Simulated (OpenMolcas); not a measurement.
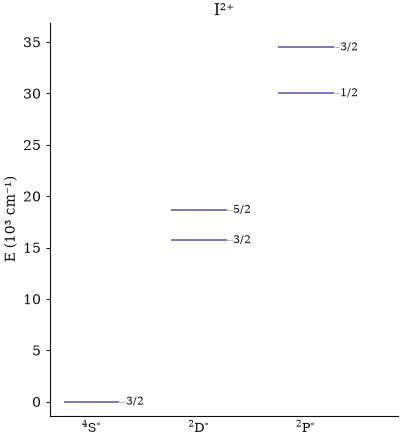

Fig. 1: Level diagram of I²⁺. The lowest level is 5p³ ⁴S°₃/₂. The first excited level, 5p³ ²D°₃/₂, lies at 15,700 cm⁻¹. All levels drawn have odd parity, so no electric dipole line joins them. The leading LS term holds 92 % of a level on average. The ground level has g = 1.958. Spin-orbit coupling puts the ground level 1,510 cm⁻¹ below the lowest spin-free term.

```csv
Configuration,Level,E (cm⁻¹)
5p³,⁴S°₃/₂,0
5p³,²D°₃/₂,"15,710"
5p³,²D°₅/₂,"18,660"
5p³,²P°₁/₂,"30,010"
5p³,²P°₃/₂,"34,470"
```

## I²⁺: multiconfigurational calculation

System: I²⁺.
Method: state-averaged CASSCF, active space 3 electrons in the shell 5p, basis ANO-RCC-VDZ, DKH2 scalar Hamiltonian, spin-orbit coupling by RASSI with atomic mean-field integrals (OpenMolcas).

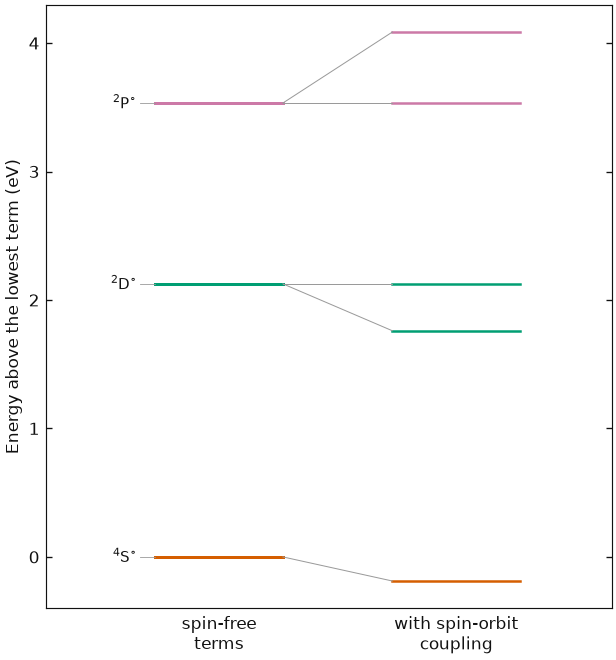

Fig. 2: Terms of I²⁺ (iodine, Z = 53) without and with spin-orbit coupling; the J values are left off. ⁴S° (at 0) gives the one level J = 3/2; ²D° (at 2.13 eV) splits over 0.365 eV into J = 3/2, 5/2 from the bottom up (normal); ²P° (at 3.53 eV) splits over 0.553 eV into J = 1/2, 3/2 from the bottom up (normal). The ground level lies 0.188 eV below the lowest term.

These pictures come from the run below.

Input file:
```
&GATEWAY
Coord
1

I 0.0 0.0 0.0
Basis=ANO-RCC-VDZ
Group=XYZ
NoMove
AngMom=0.0 0.0 0.0
AMFI
&SEWARD
&RASSCF
FileOrb=start.orb
Symmetry=2
Spin=4
nActEl=3 0 0
Inactive=15 9
Ras2=0 3
CIRoot=1 1 1
SDav=1
CIMx=300
Iter=120 100
PrWF=0.3
OrbListing=Nothing
MaxOrb=0
Atom
>>> COPY $Project.JobIph JOB001
&RASSCF
FileOrb=start.orb
Symmetry=2
Spin=2
nActEl=3 0 0
Inactive=15 9
Ras2=0 3
CIRoot=8 8 1
SDav=8
CIMx=300
Iter=120 100
PrWF=0.3
OrbListing=Nothing
MaxOrb=0
Atom
>>> COPY $Project.JobIph JOB002
&RASSI
NrOfJobIphs=2 1 8
1
1 2 3 4 5 6 7 8
IphNames
JOB001
JOB002
EJob
SpinOrbit
DIPRint=1.0
SOCoupling=1000.0
Subsets=2
MEES
Property=10
'ANGMOM' 1 'ANGMOM' 2 'ANGMOM' 3 'MLTPL  1' 1 'MLTPL  1' 2 'MLTPL  1' 3
'AMFI' 1 'AMFI' 2 'AMFI' 3 'MLTPL  2' 6
SOProperty=3
'ANGMOM' 1 'ANGMOM' 2 'ANGMOM' 3
```

The file start.orb holds starting orbitals from an earlier step. A driver script formed the levels outside the program, from RASSI's spin-orbit matrix and the active-space energies, averaged over the components of each term or state.

Command:
```bash
OMP_NUM_THREADS=1 MOLCAS_MEM=2252 MOLCAS_PROJECT=a pymolcas a.inp > a.log  # once for each step of the input, in one work folder
```

The program's output (extracts):
```
--- SEWARD ---
Basis set label: I.ANO-RCC...6S5P2D.

      Electronic valence basis set:
      ------------------
      Associated Effective Charge  53.000000 au
      Associated Actual Charge     53.000000 au
      Nuclear Model: Point charge

      Shell  nPrim  nBasis  Cartesian Spherical Contaminant
         s      22       6        X
         p      19       5        X
         d      13       2                 X
                  Relativistic Douglas-Kroll-Hess integrals:
                    - DKH order of Hamiltonian: 2
                    - DKH order of Properties : 0
                  Atomic mean-field integrals
--- RASSCF ---
Wave function specifications:
      -----------------------------

      Number of closed shell electrons          48
      Number of electrons in active shells       3
      Max number of holes in RAS1 space          0
      Max nr of electrons in RAS3 space          0
      Number of inactive orbitals               24
      Number of active orbitals                  3
      Number of secondary orbitals               4
      Spin quantum number                      1.5
      State symmetry                             2
Orbital specifications:
      -----------------------

      Symmetry species                           1   2
                                                ag  au
      Frozen orbitals                            0   0
      Inactive orbitals                         15   9
      Active orbitals                            0   3
      RAS1 orbitals                              0   0
      RAS2 orbitals                              0   3
      RAS3 orbitals                              0   0
      Secondary orbitals                         1   3
      Deleted orbitals                           0   0
      Number of basis functions                 16  15
      Number of CSFs                             1
      Number of root(s) required                 1
      Iter CI   SX   CI       RASSCF       Energy    max ROT     max BLB   max BLB  Level Ln srch  Step   QN
          iter iter root      energy       change     param      element    value   shift minimum  type update
 Nr of preliminary CI iterations:   1
      Total energies have been shifted. Add                -7000.00 au
        1   1    5    1  -109.76963060    0.00E+00   1.57E-01*  15  16 1  2.29E-01*  0.00   0.00    SX    NO
        2   1    3    1  -109.85258988   -8.30E-02* -2.34E-03    7  13 2  1.79E-02*  0.00   0.00    SX    NO
        3   1    3    1  -109.85277737   -1.87E-04*  3.27E-04   15  16 1  5.99E-04*  0.00   0.00    SX    NO
        4   1    3    1  -109.85277788   -5.11E-07*  2.38E-05    7  13 2  5.19E-05   0.00   0.00    SX    NO
        5   1    2    1  -109.85277788   -4.04E-09  -5.11E-06   15  16 1  1.51E-05   0.00   1.05    QN   YES
      Convergence after  5 iterations
        6   1    2    1  -109.85277788   -9.91E-11  -5.11E-06   15  16 1  1.05E-06   0.00   1.05    QN   YES
      Natural orbitals and occupation numbers for root  1
      sym 2:   1.000000   1.000000   1.000000
::    RASSCF root number  1 Total energy:  -7109.85277788
--- RASSCF ---
Wave function specifications:
      -----------------------------

      Number of closed shell electrons          48
      Number of electrons in active shells       3
      Max number of holes in RAS1 space          0
      Max nr of electrons in RAS3 space          0
      Number of inactive orbitals               24
      Number of active orbitals                  3
      Number of secondary orbitals               4
      Spin quantum number                      0.5
      State symmetry                             2
Orbital specifications:
      -----------------------

      Symmetry species                           1   2
                                                ag  au
      Frozen orbitals                            0   0
      Inactive orbitals                         15   9
      Active orbitals                            0   3
      RAS1 orbitals                              0   0
      RAS2 orbitals                              0   3
      RAS3 orbitals                              0   0
      Secondary orbitals                         1   3
      Deleted orbitals                           0   0
      Number of basis functions                 16  15
      Number of CSFs                             8
      Number of root(s) required                 8
      Iter CI   SX   CI       RASSCF       Energy    max ROT     max BLB   max BLB  Level Ln srch  Step   QN
          iter iter root      energy       change     param      element    value   shift minimum  type update
 Nr of preliminary CI iterations:   1
      Total energies have been shifted. Add                -7000.00 au
        1   1    4    0  -109.75474596    0.00E+00  -1.44E-02   10  13 2 -1.17E-02*  0.00   0.00    SX    NO
        2   1    3    0  -109.75525738   -5.11E-04*  1.16E-03   15  16 1  3.77E-03*  0.00   0.00    SX    NO
        3   1    3    0  -109.75526353   -6.15E-06*  1.60E-04   15  16 1  3.47E-04*  0.00   0.00    SX    NO
        4   1    2    0  -109.75526366   -1.25E-07* -3.09E-05   15  16 1  1.00E-04*  0.00   0.00    SX    NO
        5   1    2    0  -109.75526366   -3.62E-09  -6.05E-06   15  16 1  1.56E-05   0.00   1.19    QN   YES
      Convergence after  5 iterations
        6   1    2    0  -109.75526366   -1.28E-10  -6.05E-06    9  13 2 -2.25E-07   0.00   1.19    QN   YES
      Natural orbitals and occupation numbers for root  1
      sym 2:   1.000000   1.000000   1.000000
      Natural orbitals and occupation numbers for root  2
      sym 2:   1.000000   1.000000   1.000000
      Natural orbitals and occupation numbers for root  3
      sym 2:   1.000000   1.000000   1.000000
::    RASSCF root number  1 Total energy:  -7109.77466232
::    RASSCF root number  2 Total energy:  -7109.77466232
::    RASSCF root number  3 Total energy:  -7109.77466232
::    RASSCF root number  4 Total energy:  -7109.77466232
::    RASSCF root number  5 Total energy:  -7109.77466232
::    RASSCF root number  6 Total energy:  -7109.72293256
::    RASSCF root number  7 Total energy:  -7109.72293256
::    RASSCF root number  8 Total energy:  -7109.72293256
--- RASSI ---
SPIN-FREE ENERGIES:
  (Shifted by EMIN (a.u.) =      -7109.8527778811)

 SF State       Relative EMIN(au)   Rel lowest level(eV)    D:o, cm**(-1)      L_eff

     1             0.0000000000        0.0000000000              0.0000         0.0
     2             0.0781155596        2.1256326645          17144.3837         2.0
     3             0.0781155596        2.1256326645          17144.3837         2.0
     4             0.0781155596        2.1256326645          17144.3837         2.0
     5             0.0781155596        2.1256326645          17144.3837         2.0
     6             0.0781155596        2.1256326645          17144.3837         2.0
     7             0.1298453195        3.5332711411          28497.7536         1.0
     8             0.1298453195        3.5332711411          28497.7536         1.0
     9             0.1298453195        3.5332711411          28497.7536         1.0
     Dipole printing threshold changed to   1.00000000E+00
Eigenvalues of complex Hamiltonian:
   -----------------------------------
  (Shifted by EMIN (a.u.) =      -7109.8527778811)

 SO State       Relative EMIN(au)   Rel lowest level(eV)    D:o, cm**(-1)     J-value

     1            -0.0069004660        0.0000000003              0.0000         1.3
     2            -0.0069004660        0.0000000000              0.0000         1.0
     3            -0.0069004660        0.0000000003              0.0000         1.3
     4            -0.0069004660        0.0000000000              0.0000         1.0
     5             0.0646847110        1.9479319026          15711.1303         1.0
     6             0.0646847110        1.9479319026          15711.1303         1.0
     7             0.0646847112        1.9479319063          15711.1304         1.3
     8             0.0646847112        1.9479319063          15711.1304         1.3
     9             0.0781155596        2.3134039115          18658.8609         2.1
    10             0.0781155596        2.3134039115          18658.8609         2.1
    11             0.0781155596        2.3134039115          18658.8609         1.7
    12             0.0781155596        2.3134039115          18658.8609         1.7
    13             0.0781155596        2.3134039115          18658.8609         2.1
    14             0.0781155596        2.3134039115          18658.8609         2.0
    15             0.1298453195        3.7210423881          30012.2309         0.4
    16             0.1298453195        3.7210423881          30012.2309         0.4
    17             0.1501766340        4.2742856399          34474.4386         1.3
    18             0.1501766340        4.2742856399          34474.4386         1.3
    19             0.1501766341        4.2742856438          34474.4387         1.0
    20             0.1501766341        4.2742856438          34474.4387         1.0
Weights of the five most important spin-orbit-free states for each spin-orbit state.

 SO State  Total energy (au)           Spin-free states, spin, and weights
 -------------------------------------------------------------------------------------------------------
    1        -0.006900       1 1.5  0.9402    7 0.5  0.0266    8 0.5  0.0254    4 0.5  0.0028    6 0.5  0.0026
    2        -0.006900       1 1.5  0.9402    9 0.5  0.0347    8 0.5  0.0089    7 0.5  0.0086    2 0.5  0.0025
    3        -0.006900       1 1.5  0.9402    7 0.5  0.0261    8 0.5  0.0259    4 0.5  0.0028    6 0.5  0.0025
    4        -0.006900       1 1.5  0.9402    9 0.5  0.0345    8 0.5  0.0094    7 0.5  0.0083    2 0.5  0.0025
    5         0.064685       2 0.5  0.2708    5 0.5  0.2648    3 0.5  0.2152    9 0.5  0.0940    6 0.5  0.0529
    6         0.064685       2 0.5  0.2707    5 0.5  0.2647    3 0.5  0.2152    9 0.5  0.0940    6 0.5  0.0529
    7         0.064685       4 0.5  0.3063    6 0.5  0.2787    3 0.5  0.1164    7 0.5  0.0715    8 0.5  0.0698
    8         0.064685       4 0.5  0.3062    6 0.5  0.2786    3 0.5  0.1164    7 0.5  0.0715    8 0.5  0.0698
    9         0.078116       6 0.5  0.5602    4 0.5  0.1519    3 0.5  0.1261    5 0.5  0.1159    2 0.5  0.0458
   10         0.078116       6 0.5  0.5601    3 0.5  0.1456    5 0.5  0.1352    4 0.5  0.1287    2 0.5  0.0304
   11         0.078116       5 0.5  0.4380    2 0.5  0.3477    3 0.5  0.1777    4 0.5  0.0315    6 0.5  0.0051
   12         0.078116       5 0.5  0.4664    2 0.5  0.3047    3 0.5  0.1922    4 0.5  0.0323    6 0.5  0.0043
```

Results in brief:

| quantity | value |
| --- | --- |
| outcome | converged |
| lowest level | 5p³ ⁴S°₃/₂ |
| first excited level | 5p³ ²D°₃/₂, 15,711 cm⁻¹ |
| energy of the lowest spin-free term | −7109.85278 hartree |
| energy of the lowest spin-orbit level | −7109.85968 hartree |
| largest spread among components of a term | 0.0 cm⁻¹ |
| hardware | 1 CPU thread, shared host |
| wall time | 2.4 s |

Notes:

Without dynamic correlation the splittings between terms come out too large, often by 20 to 50 %. Caveats: closed s shell leaves the highest p terms too high; only configurations of the active space are included.
